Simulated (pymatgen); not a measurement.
# TiNi: X-ray and neutron lines compared

TiNi in the tetragonal space group P4/nmm; a = 3.822 Å and c = 3.636 Å (computed by DFT). Both patterns were computed from this one structure by kinematic theory, for Mo Kα radiation (0.7107 Å) and neutrons of 1.909 Å (nuclear scattering alone). The axis d doesn’t depend on the wavelength, so lines of the same planes stand at the same place.

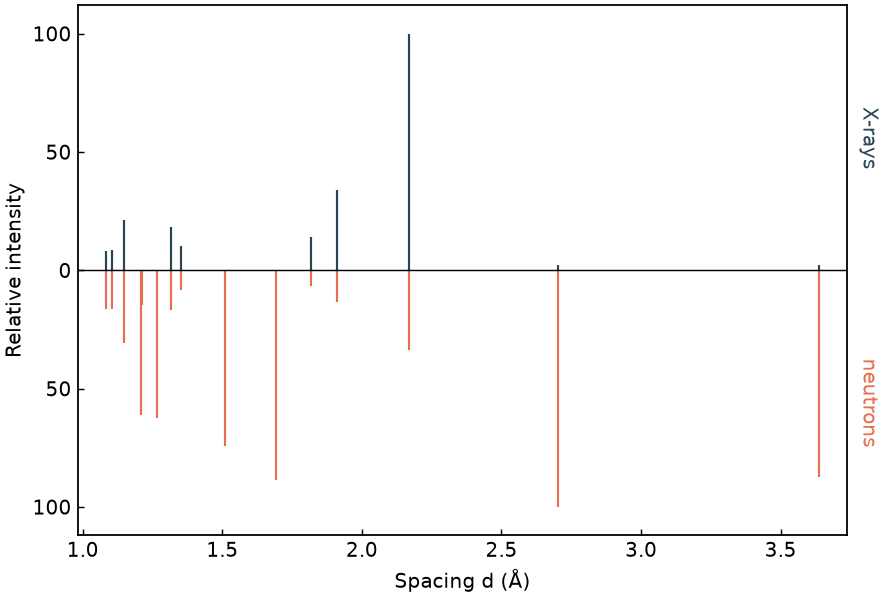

In the range that both cover, (111) (d = 2.169 Å) is the strongest line with X-rays and (110) (d = 2.703 Å) with neutrons. (110) goes from 2 % with X-rays to 100 % with neutrons. (111) goes from 100 % with X-rays to 34 % with neutrons. X-rays scatter from electrons, so Ni with 28 of them outweighs Ti with 22, and the atoms' scattering falls off towards small d. Neutrons scatter from nuclei, without such a fall-off, and with scattering lengths that have nothing to do with the number of electrons: 10.3 fm for Ni and −3.4 fm for Ti. The negative sign of Ti means a phase opposite to that of the other nuclei. The X-ray pattern was computed with B factors of 0.3 to 0.5 Å², the neutron pattern with the atoms at rest. Both patterns are scaled to their strongest line in the range shown; lines under about 2 % are missing. The structure is taken as given: this run doesn't tell whether it is the form that the compound takes at room conditions.

Measured cost of the runs behind these results (pymatgen, TiNi), all on 1 thread of Arm Neoverse V1, shared host:

| run | wall time |
| --- | --- |
| X-ray powder pattern | 2.2 s |
| neutron powder pattern | 1.6 s |
